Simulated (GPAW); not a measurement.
# Optical response of KBr

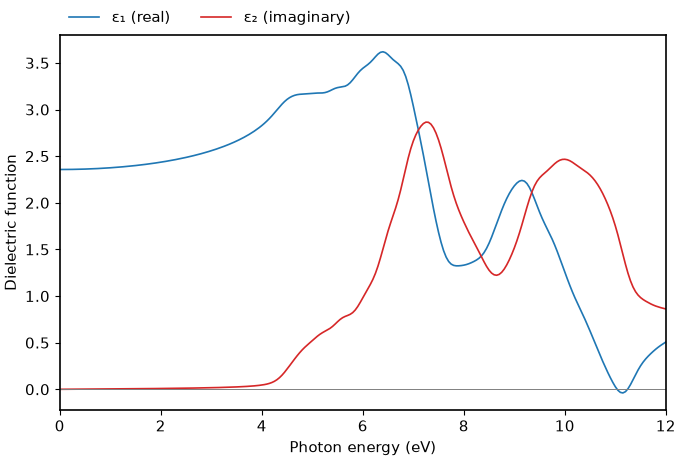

KBr (space group Fm3̄m, No. 225), with a = 6.600 Å. GPAW computed the response with PBE, with local fields in the random-phase approximation (RPA), on a mesh of 16 × 16 × 16 k-points, with Lorentzian lines of 0.20 eV full width, widened afterwards by a Gaussian of 0.31 eV to dampen the ripples of the k-mesh.

The curve of ε₁ starts from ε∞ = 2.36, which gives a refractive index of 1.54 for light well below the gap. ε₂ is largest at 7.2 eV, where it reaches 2.86, with a further clear peak at 10.0 eV. ε₁ dips below zero between 11.0 and 11.2 eV. The smallest vertical gap on the mesh is 4.44 eV.

Weak waves in the curves can still stem from the k-mesh. The attraction between electron and hole is left out; with a gap this wide it binds excitons that shape the first part of a measured spectrum. Since PBE tends to underestimate gaps, a measured spectrum probably starts at higher energy, and what the run absorbs below the true gap is an error of the functional.

Wall times in the study that this comes from, which may hold more runs than are used here (GPAW, PBE, KBr, 2 atoms, cutoff 450 eV), all on 1 thread of Arm Neoverse V2, shared host:

| run | k-mesh | local-field cutoff | wall time |
| --- | --- | --- | --- |
| SCF | 6×6×6 | – | 4.6 s |
| states at fixed density | 16×16×16 | – | 3.9 min |
| dielectric function | 16×16×16 | 50 eV | 26 s |

Each time is that of one step. Some steps read the files of earlier runs, which need not all be listed here.
